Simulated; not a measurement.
**interstitial C in Si3N4: molecular dynamics**

The plan is to see whether the interstitial stays in its void or moves on. The start is relaxed first. Runs: 120 steps of 1 fs at constant energy, with velocities drawn for 3000 K; 170 steps of 1.5 fs under a Nosé-Hoover thermostat at 2100 K. The host cell (P6_3/m) has 28 atoms; the extra atom is the last.

Program: an electronic-structure code. Level of theory: DFT PBE+D3(BJ), plane waves, PAW, scalar-relativistic, collinear spin. These are calculated values, not measurements.

### Step 1. Starting point

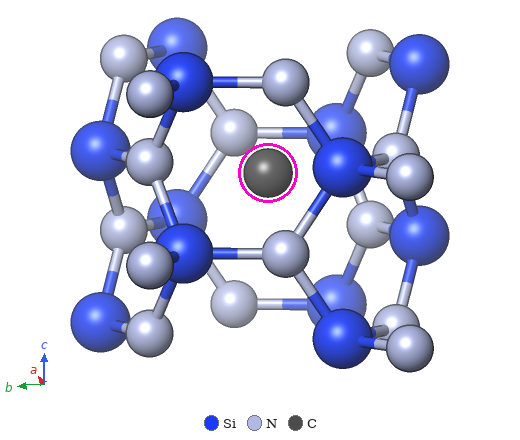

Start, viewed from a free direction; silicon blue, nitrogen light blue, carbon dark grey. Each atom of the cell is drawn once, at one copy chosen for all pictures, so bonds across the cell's faces may be missing. Ringed: C29.

Its coordinates follow in the input file.

### Step 2. Preparing the start

Input file input.yaml:

```yaml
crystal:
  lattice:
    - [7.614, 0.0, 0.0]
    - [-3.807, 6.593917, 0.0]
    - [0.0, 0.0, 5.8246]
  atoms:
    - { symbol: Si, position: [0.1799, 0.7733, 0.125] }
    - { symbol: Si, position: [0.4066, 0.1799, 0.375] }
    - { symbol: Si, position: [0.2267, 0.4066, 0.125] }
    - { symbol: Si, position: [0.8201, 0.2267, 0.375] }
    - { symbol: Si, position: [0.5934, 0.8201, 0.125] }
    - { symbol: Si, position: [0.7733, 0.5934, 0.375] }
    - { symbol: "N", position: [0.3333333, 0.6666667, 0.125] }
    - { symbol: "N", position: [0.6666667, 0.3333333, 0.375] }
    - { symbol: "N", position: [0.3356, 0.033, 0.125] }
    - { symbol: "N", position: [0.3026, 0.3356, 0.375] }
    - { symbol: "N", position: [0.967, 0.3026, 0.125] }
    - { symbol: "N", position: [0.6644, 0.967, 0.375] }
    - { symbol: "N", position: [0.6974, 0.6644, 0.125] }
    - { symbol: "N", position: [0.033, 0.6974, 0.375] }
    - { symbol: Si, position: [0.1799, 0.7733, 0.625] }
    - { symbol: Si, position: [0.4066, 0.1799, 0.875] }
    - { symbol: Si, position: [0.2267, 0.4066, 0.625] }
    - { symbol: Si, position: [0.8201, 0.2267, 0.875] }
    - { symbol: Si, position: [0.5934, 0.8201, 0.625] }
    - { symbol: Si, position: [0.7733, 0.5934, 0.875] }
    - { symbol: "N", position: [0.3333333, 0.6666667, 0.625] }
    - { symbol: "N", position: [0.6666667, 0.3333333, 0.875] }
    - { symbol: "N", position: [0.3356, 0.033, 0.625] }
    - { symbol: "N", position: [0.3026, 0.3356, 0.875] }
    - { symbol: "N", position: [0.967, 0.3026, 0.625] }
    - { symbol: "N", position: [0.6644, 0.967, 0.875] }
    - { symbol: "N", position: [0.6974, 0.6644, 0.625] }
    - { symbol: "N", position: [0.033, 0.6974, 0.875] }
    - { symbol: C, position: [0.9201982, 0.9867965, 0.0709582], spin: 1.0 }
magnetization:
  spin_polarized: true
basis:
  ecutwfc: 420.0
kpoints:
  mp_grid: { grid: [2, 2, 2] }
hamiltonian:
  xc: pbe
  dispersion: d3bj
  pseudopotentials: { kind: paw, paw: { folder: soft_1 } }
scf:
  occupations: { method: fermi_dirac, width: 0.05 }
  lower_state_search: "off"
relax:
  f_tol: 0.08
  max_steps: 25
  adjacent_minimum: "off"
```

The run is started by

```console
> dft run input.yaml --threads 2 --pin off --max-ram 5120MiB --backend cpu --events-out ev --progress --plain --runs-dir out
```

The log of the run (excerpt; [...] marks lines left out):

```text
Warning: RAYON_NUM_THREADS=2 ignored (pool sized by the plan → 2); use --threads N
[...]
Pseudopotentials: kind: paw
Pseudopotential: Si, paw, valence charge 4, recommended cutoff 420 eV (normal), <dir>
Pseudopotential: N, paw, valence charge 5, recommended cutoff 420 eV (normal), <dir>
Pseudopotential: C, paw, valence charge 4, recommended cutoff 420 eV (normal), <dir>
Functional definition: PBE
[...]
Crystal: 29 atoms, lattice volume = 292.430 Å³
Basis set: ecut = 420 eV, 5689 PW (Γ), exchange–correlation on 108×108×80 points (8 copies of the dense FFT grid, shifted against one another)
Bands: 96, of which v1, the nominal top of the filled ones, is band 66 counted from 1 (65 counted from 0)
Symmetry: 1 space group operations
Space group: P1 (ITA 1), of the structure as read, at distance tolerance 6.6e-5 Å
[...]
WARN: dispersion: an atom stands within reach of a switch of its C6 between two reference coordination numbers of its element: through that C6 alone, e_disp changes by 0.025 eV or more while the distances to its neighbours run over a stretch of 0.05 Å that contains this geometry (sites [...]
relax step   1: F+E_penalty+E_count = -14053.50710755 eV  Δ(F+E_penalty+E_count) = +0.000e0 eV  max|allowed force component| = 2.268e0 eV/Å  Δτ_max = 0.0000 Å  (11 SCF iters, dr2 threshold 1.00e-4 eV, accepted)
[...]
relax step   2: F+E_penalty+E_count = -14054.06088472 eV  Δ(F+E_penalty+E_count) = -5.538e-1 eV  max|allowed force component| = 9.544e-1 eV/Å  Δτ_max = 0.1991 Å  (6 SCF iters, dr2 threshold 1.00e-4 eV, accepted)
[...]
relax step   3: F+E_penalty+E_count = -14054.16590791 eV  Δ(F+E_penalty+E_count) = -1.050e-1 eV  max|allowed force component| = 6.609e-1 eV/Å  Δτ_max = 0.2000 Å  (7 SCF iters, dr2 threshold 5.69e-5 eV, accepted)
[...]
spin=Collinear: Resta preconditioning applied to the charge; magnetization (m = ρ↑ − ρ↓) channel mixes plain (no charge-response kernel on spin).
```

### Step 3. The log goes on: start relaxed

The log, continued:

```text
WARN: dispersion: an atom stands within reach of a switch of its C6 between two reference coordination numbers of its element: through that C6 alone, e_disp changes by 0.025 eV or more while the distances to its neighbours run over a stretch of 0.05 Å that contains this geometry (sites counted from 0 in the run's list of atoms or, in a supercell that it derives, in that cell's: here a list of 29) — site 28 (C): coordination number 1.225 (about 1.00 to 1.46 with every neighbour 0.05 Å farther or nearer), switch near 1.493 between the references 0.987 (weight 0.89) and 1.998 (weight 0.10), e_disp changing by some 0.03 eV. This is how the published method behaves, and the energy and the forces stay consistent. Where you compare this geometry's total energy with another's, compare their components.e_disp too, and, where the geometries are yours to choose, keep both on one side of the switch, which a site's coordination number tells: a relaxation that ends in reach of it can search the other side under relax.adjacent_minimum: search, except where no move that the cell, the constraints and the symmetry allow carries the atom there
relax step   4: F+E_penalty+E_count = -14054.24883612 eV  Δ(F+E_penalty+E_count) = -8.293e-2 eV  max|allowed force component| = 5.939e-1 eV/Å  Δτ_max = 0.1019 Å  (6 SCF iters, dr2 threshold 7.74e-5 eV, accepted)
preconditioner: auto → Resta (q_TF=auto, 2.390 Å⁻¹)  ε∞=4.1  [insulator: Δε(μ)=1.237 eV  Ē_g=14.142 eV  σ=0.050 eV  W_gap=1.00  n_scr=70 (ndim 8)  ℏωp=24.9 eV  f_vac=0.013  D(μ)=0.00/eV (n_scr^D=0)  ε∞_Penn≈4.1]
spin=Collinear: Resta preconditioning applied to the charge; magnetization (m = ρ↑ − ρ↓) channel mixes plain (no charge-response kernel on spin).
WARN: dispersion: an atom stands within reach of a switch of its C6 between two reference coordination numbers of its element: through that C6 alone, e_disp changes by 0.025 eV or more while the distances to its neighbours run over a stretch of 0.05 Å that contains this geometry (sites counted from 0 in the run's list of atoms or, in a supercell that it derives, in that cell's: here a list of 29) — site 28 (C): coordination number 1.777 (about 1.49 to 2.07 with every neighbour 0.05 Å farther or nearer), switch near 1.493 between the references 1.998 (weight 0.91) and 0.987 (weight 0.09), e_disp changing by some 0.04 eV. This is how the published method behaves, and the energy and the forces stay consistent. Where you compare this geometry's total energy with another's, compare their components.e_disp too, and, where the geometries are yours to choose, keep both on one side of the switch, which a site's coordination number tells: a relaxation that ends in reach of it can search the other side under relax.adjacent_minimum: search, except where no move that the cell, the constraints and the symmetry allow carries the atom there
relax step   5: F+E_penalty+E_count = -14054.36053361 eV  Δ(F+E_penalty+E_count) = -1.117e-1 eV  max|allowed force component| = 6.667e-1 eV/Å  Δτ_max = 0.1985 Å  (6 SCF iters, dr2 threshold 1.00e-4 eV, accepted)
preconditioner: auto → Resta (q_TF=auto, 2.390 Å⁻¹)  ε∞=4.1  [insulator: Δε(μ)=1.198 eV  Ē_g=14.207 eV  σ=0.050 eV  W_gap=1.00  n_scr=70 (ndim 8)  ℏωp=24.9 eV  f_vac=0.014  D(μ)=0.00/eV (n_scr^D=0)  ε∞_Penn≈4.1]
spin=Collinear: Resta preconditioning applied to the charge; magnetization (m = ρ↑ − ρ↓) channel mixes plain (no charge-response kernel on spin).
relax step   6: F+E_penalty+E_count = -14054.54425416 eV  Δ(F+E_penalty+E_count) = -1.837e-1 eV  max|allowed force component| = 4.861e-1 eV/Å  Δτ_max = 0.1957 Å  (6 SCF iters, dr2 threshold 1.00e-4 eV, accepted)
preconditioner: auto → Resta (q_TF=auto, 2.390 Å⁻¹)  ε∞=4.1  [insulator: Δε(μ)=1.135 eV  Ē_g=14.266 eV  σ=0.050 eV  W_gap=1.00  n_scr=70 (ndim 8)  ℏωp=24.9 eV  f_vac=0.015  D(μ)=0.00/eV (n_scr^D=0)  ε∞_Penn≈4.1]
spin=Collinear: Resta preconditioning applied to the charge; magnetization (m = ρ↑ − ρ↓) channel mixes plain (no charge-response kernel on spin).
relax step   7: F+E_penalty+E_count = -14054.57320835 eV  Δ(F+E_penalty+E_count) = -2.895e-2 eV  max|allowed force component| = 5.411e-1 eV/Å  Δτ_max = 0.0697 Å  (5 SCF iters, dr2 threshold 1.00e-4 eV, accepted)
preconditioner: auto → Resta (q_TF=auto, 2.390 Å⁻¹)  ε∞=4.1  [insulator: Δε(μ)=1.072 eV  Ē_g=14.244 eV  σ=0.050 eV  W_gap=1.00  n_scr=70 (ndim 8)  ℏωp=24.9 eV  f_vac=0.014  D(μ)=0.00/eV (n_scr^D=0)  ε∞_Penn≈4.1]
spin=Collinear: Resta preconditioning applied to the charge; magnetization (m = ρ↑ − ρ↓) channel mixes plain (no charge-response kernel on spin).
relax step   8: F+E_penalty+E_count = -14054.60571173 eV  Δ(F+E_penalty+E_count) = -3.250e-2 eV  max|allowed force component| = 1.913e-1 eV/Å  Δτ_max = 0.0958 Å  (5 SCF iters, dr2 threshold 1.00e-4 eV, accepted)
preconditioner: auto → Resta (q_TF=auto, 2.390 Å⁻¹)  ε∞=4.1  [insulator: Δε(μ)=1.183 eV  Ē_g=14.246 eV  σ=0.050 eV  W_gap=1.00  n_scr=70 (ndim 8)  ℏωp=24.9 eV  f_vac=0.014  D(μ)=0.00/eV (n_scr^D=0)  ε∞_Penn≈4.1]
spin=Collinear: Resta preconditioning applied to the charge; magnetization (m = ρ↑ − ρ↓) channel mixes plain (no charge-response kernel on spin).
relax step   9: F+E_penalty+E_count = -14054.61464827 eV  Δ(F+E_penalty+E_count) = -8.937e-3 eV  max|allowed force component| = 1.495e-1 eV/Å  Δτ_max = 0.0341 Å  (7 SCF iters, accepted)
preconditioner: auto → Resta (q_TF=auto, 2.390 Å⁻¹)  ε∞=4.1  [insulator: Δε(μ)=1.185 eV  Ē_g=14.234 eV  σ=0.050 eV  W_gap=1.00  n_scr=70 (ndim 8)  ℏωp=24.9 eV  f_vac=0.014  D(μ)=0.00/eV (n_scr^D=0)  ε∞_Penn≈4.1]
spin=Collinear: Resta preconditioning applied to the charge; magnetization (m = ρ↑ − ρ↓) channel mixes plain (no charge-response kernel on spin).
relax step  10: F+E_penalty+E_count = -14054.61996772 eV  Δ(F+E_penalty+E_count) = -5.319e-3 eV  max|allowed force component| = 8.905e-2 eV/Å  Δτ_max = 0.0456 Å  (7 SCF iters, accepted)
preconditioner: auto → Resta (q_TF=auto, 2.390 Å⁻¹)  ε∞=4.1  [insulator: Δε(μ)=1.174 eV  Ē_g=14.234 eV  σ=0.050 eV  W_gap=1.00  n_scr=70 (ndim 8)  ℏωp=24.9 eV  f_vac=0.014  D(μ)=0.00/eV (n_scr^D=0)  ε∞_Penn≈4.1]
spin=Collinear: Resta preconditioning applied to the charge; magnetization (m = ρ↑ − ρ↓) channel mixes plain (no charge-response kernel on spin).
relax step  11: F+E_penalty+E_count = -14054.62195391 eV  Δ(F+E_penalty+E_count) = -1.986e-3 eV  max|allowed force component| = 6.928e-2 eV/Å  Δτ_max = 0.0384 Å  (7 SCF iters, accepted)
Magnetization: 2.0000 μB (67.0000 up, 65.0000 down)
Absolute magnetization: 2.0591 μB (∫|ρ↑−ρ↓|, with the PAW one-centre terms)
Spin contamination: 0.0071 ħ² per cell (⟨S²⟩ above its minimum at these occupations)
Per-site moments (μB) at R_I (Å): [(0.004809038763978241, 0.719120985939568), (0.0002770025379099511, 0.7149988160429828), (8.148276766901583e-5, 0.7147436077435912), (0.0010500431882128544, 0.7139599258330177), (0.004986870955637231, 0.7068295352558744), (0.006847732881595008, 0.7074074079168408), (0.003667167273792039, 0.7068295352558744), (0.004066216532959959, 0.7074074079168408), (0.012216497822107424, 0.7149493514182426), (0.0028422114365746327, 0.7180059327238352), (0.01007079547010091, 0.7139599258330177), (0.022702471603775694, 0.7129061419554635), (0.01043696916681119, 0.6611815627669597), (0.041592263768530015, 0.7118012558674485), (0.0026146019060140093, 0.7096309380374016), (0.00027686751269492805, 0.7149493514182426), (0.00032342165189021434, 0.7128319841526367), (0.0010495116095248116, 0.7139618540996588), (0.0016999351171493788, 0.7088721822103211), (0.006815680720681549, 0.7074867055431414), (0.0017935485583135896, 0.7088721822103211), (0.004071190132861106, 0.7074867055431414), (0.0034700523620374377, 0.7185118756596852), (0.0028244575833598086, 0.7179193440476013), (0.0027383948708135635, 0.716912801370453), (0.02288755832250687, 0.713021093333004), (0.005625454421255425, 0.712265895086042), (0.04188917945179892, 0.7116945558506254), (0.6854049639758164, 0.6611815627669597)]
Free energy (F): -14054.621954 eV
Harris-Foulkes:  -14054.621954 eV  (|F-HF|=2.75e-8)
Internal energy: -14054.621952 eV  (E = F + TS)
E sigma→0 (E₀):  -14054.621953 eV
Entropy (-TS):   -0.000002 eV (-0.000 meV/atom)
Fermi energy:    10.695375 eV
--- Per-component energies (eV) ---
  E_band       = 173.736875
  E_kinetic    = 2751.277004
  E_local      = -3876.306287  (includes V_loc(G=0)·N_el)
  E_nonlocal   = 837.049287
  E_hartree    = 1347.809409
  E_xc         = -1702.430863
  E_vxc        = -1872.690132  (∫ρ·V_xc dr)
  E_paw        = -8296.552133  (= ΣΔE_a)
  E_vpaw       = -361.227644  (= ΣTr[D̂ρ^β])
  E_aug_tail   = 0.014795  (compensation charges beyond the density's cutoff)
  E_ewald      = -5107.896103
  E_disp       = -7.587061  (pairwise vdW)
  E_smearing   = -0.000002  (= −TS)
  E_closure    = -0.000000  (closes the sum)
  Σ components = -14054.621954   (vs F -14054.621954, Δ=0.00e0)
--- Forces (eV/Å), atoms counted from 1 ---
  atom   1  Si     0.02649396    -0.00651258     0.00235496
  atom   2  Si    -0.00020928     0.00673984    -0.02484364
  atom   3  Si    -0.02658216     0.06927763     0.00295648
[...]
  atom   4  Si     0.04709079     0.01066444    -0.00977024
  atom   5  Si    -0.05624738    -0.04411489    -0.00468189
  atom   6  Si     0.03456710     0.00124101     0.04147363
  atom   7  N      0.05035168    -0.00197838     0.00247178
  atom   8  N     -0.00270145     0.00180687    -0.00138197
  atom   9  N     -0.00945578     0.04067117     0.00015855
  atom  10  N      0.02385194    -0.03715674     0.00300414
  atom  11  N     -0.01940519    -0.01518681     0.00273761
  atom  12  N     -0.00125478    -0.00324369    -0.01502194
  atom  13  N     -0.06155916     0.04079682     0.02397896
  atom  14  N     -0.01763312    -0.00910826     0.05081669
  atom  15  Si    -0.00308880    -0.05436618    -0.00415486
  atom  16  Si     0.00115679     0.00945561     0.02110671
  atom  17  Si    -0.02133947     0.03504753     0.00102893
  atom  18  Si     0.05174011     0.00314240     0.01017565
  atom  19  Si    -0.01637554    -0.03523613     0.00281703
  atom  20  Si     0.03658507    -0.01318139    -0.05755604
  atom  21  N      0.01441999     0.00252042    -0.00298174
  atom  22  N     -0.00159600     0.00600622     0.00027462
  atom  23  N     -0.01425781     0.01293558    -0.00179831
  atom  24  N      0.02281019    -0.03398549    -0.00320991
  atom  25  N     -0.01723756     0.01752701    -0.00355944
  atom  26  N      0.00005608    -0.00984795     0.00834439
  atom  27  N     -0.00020018    -0.01459373    -0.00064599
  atom  28  N     -0.01897649    -0.00409241    -0.04607337
  atom  29  C     -0.02093206     0.02473083     0.00201136
  max |Σ_I F_I| component: 7.15e-5 eV/Å
--- Relaxed structure (11 steps of the walk, 11 accepted, 0 SCFs on fresh bases) ---
  F+E_penalty+E_count = -14054.62195391 eV   max|allowed force component| = 6.928e-2 eV/Å
  atoms:
    - { symbol: Si, position: [0.16695697093184228, 0.7730123309053534, 0.12310104578207857] }
    - { symbol: Si, position: [0.4034387804842363, 0.17416781521158228, 0.37300946113665956] }
    - { symbol: Si, position: [0.22735932619240914, 0.4072393315515924, 0.12312019358214409] }
    - { symbol: Si, position: [0.8250127051872221, 0.23601581360539664, 0.3732930758003981] }
    - { symbol: Si, position: [0.5845973537530262, 0.8373344265297695, 0.1231679906707105] }
    - { symbol: Si, position: [0.7715043502027233, 0.5956931002678021, 0.3807064476848623] }
    - { symbol: N, position: [0.32923372931604744, 0.6679477063390346, 0.12312265128302062] }
    - { symbol: N, position: [0.6639486798197434, 0.3368941055738467, 0.3748247118243623] }
    - { symbol: N, position: [0.3437706552768309, 0.031931398350519474, 0.12319735914201019] }
    - { symbol: N, position: [0.30196542355614664, 0.33462860033417846, 0.37116723554892966] }
    - { symbol: N, position: [0.9667067080743126, 0.3080236300270941, 0.12315705751150108] }
    - { symbol: N, position: [0.6598026862007295, 0.9750185269346152, 0.37574718381504835] }
    - { symbol: N, position: [0.7254528790212962, 0.6982353720326306, 0.12296273263272225] }
    - { symbol: N, position: [0.029718831641886545, 0.6861641022639151, 0.3778099280545279] }
    - { symbol: Si, position: [0.17621516244898539, 0.7660529569345617, 0.6231425510285765] }
    - { symbol: Si, position: [0.40342203241753016, 0.1741524475192459, 0.8733992783658234] }
    - { symbol: Si, position: [0.2310658913394063, 0.40582882265710635, 0.623153155193288] }
    - { symbol: Si, position: [0.8249823989693772, 0.23613079933863873, 0.8730411167770246] }
    - { symbol: Si, position: [0.5923155075925809, 0.8304909111940486, 0.623197057929794] }
    - { symbol: Si, position: [0.771560009210285, 0.5957758258318112, 0.8655655761123234] }
    - { symbol: N, position: [0.3349769234353251, 0.6661421195001063, 0.6231864922203175] }
    - { symbol: N, position: [0.6639052385932613, 0.33694030965674504, 0.8715510594607279] }
    - { symbol: N, position: [0.3237664580411762, 0.029714312683962404, 0.6232011967409625] }
    - { symbol: N, position: [0.30192428057701454, 0.33457511183617505, 0.8751256464389388] }
    - { symbol: N, position: [0.9684710900509502, 0.2965756309916858, 0.6231815961561642] }
    - { symbol: N, position: [0.6597164873610413, 0.9751175817048018, 0.8706255919124545] }
    - { symbol: N, position: [0.7052906876120231, 0.6798563625478107, 0.6231268989944221] }
    - { symbol: N, position: [0.029711522103413268, 0.685913943435185, 0.8684043327422036] }
    - { symbol: C, position: [0.9334054305891784, 0.9112231042407863, 0.12266957545800149] }
```

Wall time 96 s (2 threads of Arm Neoverse V2, shared host); peak memory 0.82 GiB.

Step by step:

```tsv
step	energy from step 1 (eV/cell)	largest force component (eV/Å)
1	0.0000	2.2676
2	-0.5538	0.9544
3	-0.6588	0.6609
4	-0.7417	0.5939
5	-0.8534	0.6667
6	-1.0371	0.4861
7	-1.0661	0.5411
8	-1.0986	0.1913
9	-1.1075	0.1494
10	-1.1129	0.0890
11	-1.1148	0.0693
```

Step 1 is the start.

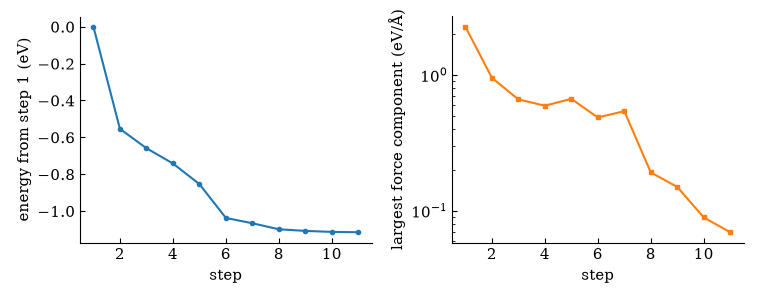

How energy and force went from step to step.

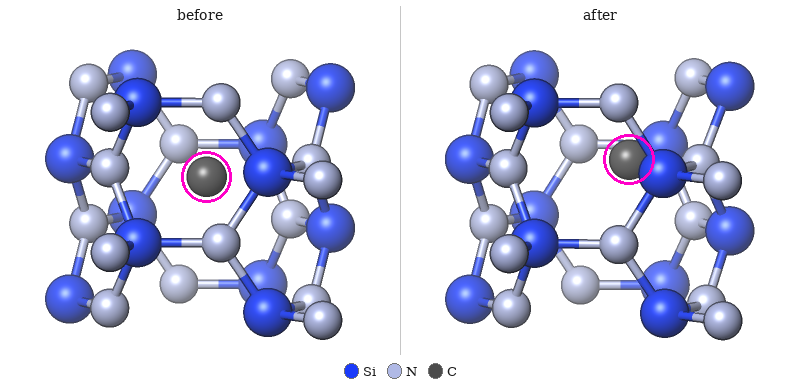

Before and after, at one scale. Each atom of the cell is drawn once, at one copy chosen for all pictures, so bonds across the cell's faces may be missing.

The atom that moved most is C29, by 0.70 Å.

(Part 1 of 3 ends here.)
